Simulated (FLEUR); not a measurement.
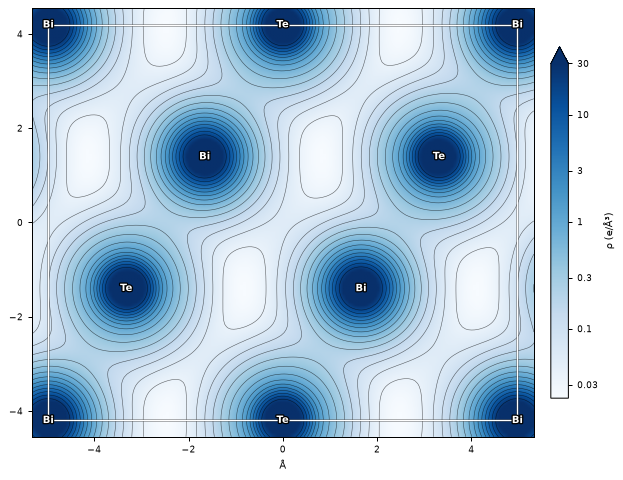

BiTe. Electron density on the (110) plane of the conventional cell.

Space group R-3m; a structure from a database of computed crystals, not necessarily the ambient phase.

Method: Kohn-Sham DFT of a periodic cell, PBE, all-electron in FLEUR MaX-R8.1 (later development tree).

```xyz
6
Lattice="4.8454 0.0000 0.0000 -2.4227 4.1963 0.0000 0.0000 0.0000 9.9519" Properties=species:S:1:pos:R:3 pbc="T T T"
Bi    0.0000    2.7975    1.6587
Bi    0.0000    0.0000    4.9759
Bi    2.4227    1.3987    8.2932
Te    0.0000    0.0000    0.0000
Te    2.4227    1.3987    3.3173
Te    0.0000    2.7975    6.6346
```

Q: Read the bonding off the picture.

A:
- The section cuts through Bi and Te sites.
- Bi–Te (3.25 Å): the density is about 0.21 e/Å³ at the midpoint.
- Between the atoms the lowest density in this plane is 0.02 e/Å³.

Run time: the PBE single point behind this (2 atoms in its input) took 47 s on one thread of Arm Neoverse V1. The command was `inpgen -f crystal.txt -profile veryFastHighL; fleur_MPI`. The host was shared, so the time is rough.
